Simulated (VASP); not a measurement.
# Atomic motion in the optical modes of K₂TiF₆

K₂TiF₆ (space group P3̄m1, No. 164), a = 5.831 Å and c = 4.754 Å. The arrows show how the atoms move in three of the vibrations at the zone centre; half a period later all arrows turn round. Modes computed with PBE in VASP (6 × 6 × 6 k-points), at the computed lattice constants.

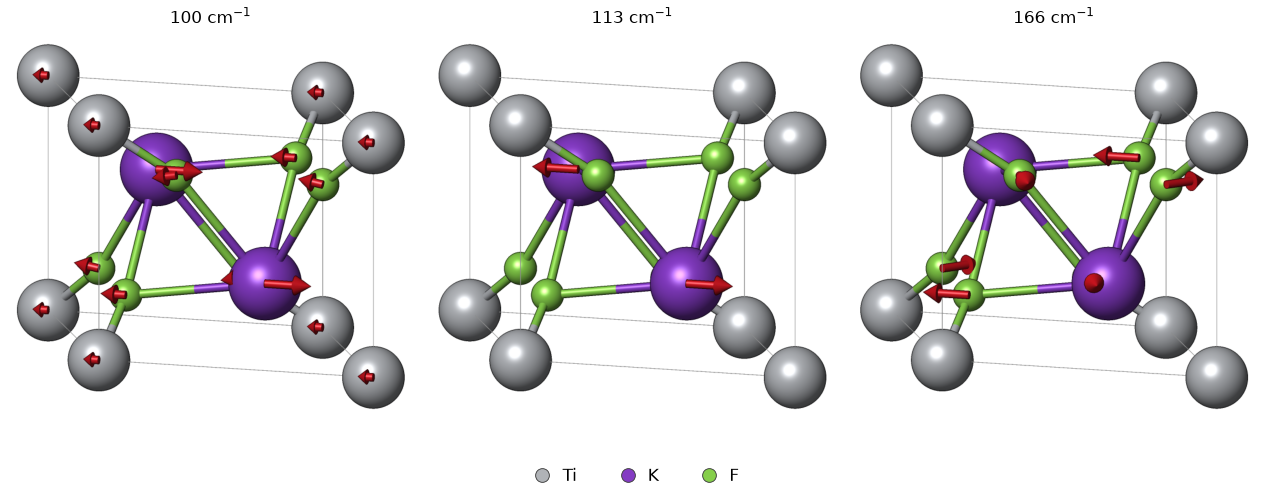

- The mode at 100 cm⁻¹ is twofold, so the motion can also point elsewhere; in it K has 66 % of the kinetic energy.
- The mode at 113 cm⁻¹ is twofold, so the motion can also point elsewhere; in it K has 99 % of the kinetic energy.
- The mode at 166 cm⁻¹: only F atoms move.

Run time: 4.5 min on 16 MPI ranks of Intel Xeon 6975P-C (Granite Rapids), shared host (VASP, finite displacements, PBE, K2TiF6, 9 atoms, k-mesh 6×6×6, cutoff 520 eV).
